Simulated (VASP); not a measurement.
# CaCo₂As₂: density of states by spin

CaCo₂As₂, tetragonal, space group I4/mmm (No. 139), a = 3.954 Å and c = 10.077 Å. Calculated in VASP with the PBEsol functional (14 × 14 × 14 k-points). The cell was relaxed with PBEsol. Zero is the Fermi level. The minority spin is drawn downwards.

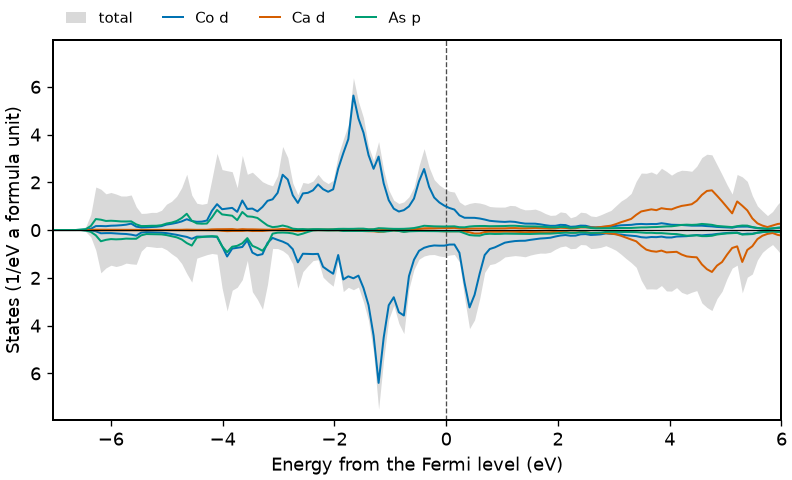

The two spins differ by 1.23 electrons a formula unit: a spin moment of 1.23 μB. At the Fermi level the majority spin has 1.7 and the minority spin 1.1 states per eV and formula unit, 1.6 times as many in the majority spin. The Co d states of the majority spin lie lower: their centre is at −1.5 eV, that of the minority spin at −0.9 eV, a splitting by exchange of 0.6 eV. PBEsol tends to exaggerate the moments of weak itinerant magnets. Of the few simple magnetic orders tried, parallel moments have the lowest energy. That alone doesn't make CaCo₂As₂ a ferromagnet, since spirals and orders with longer periods weren't among them. The curves by orbital count only what lies inside spheres round the atoms.

Measured cost: 4.7 min on 8 MPI ranks of Intel Xeon Platinum 8259CL at 2.50GHz (Skylake/Cascade Lake), shared host (VASP, SCF and DOS, PBEsol, spin-polarised, CaCo2As2, 5 atoms, k-mesh 14×14×14, cutoff 400 eV).
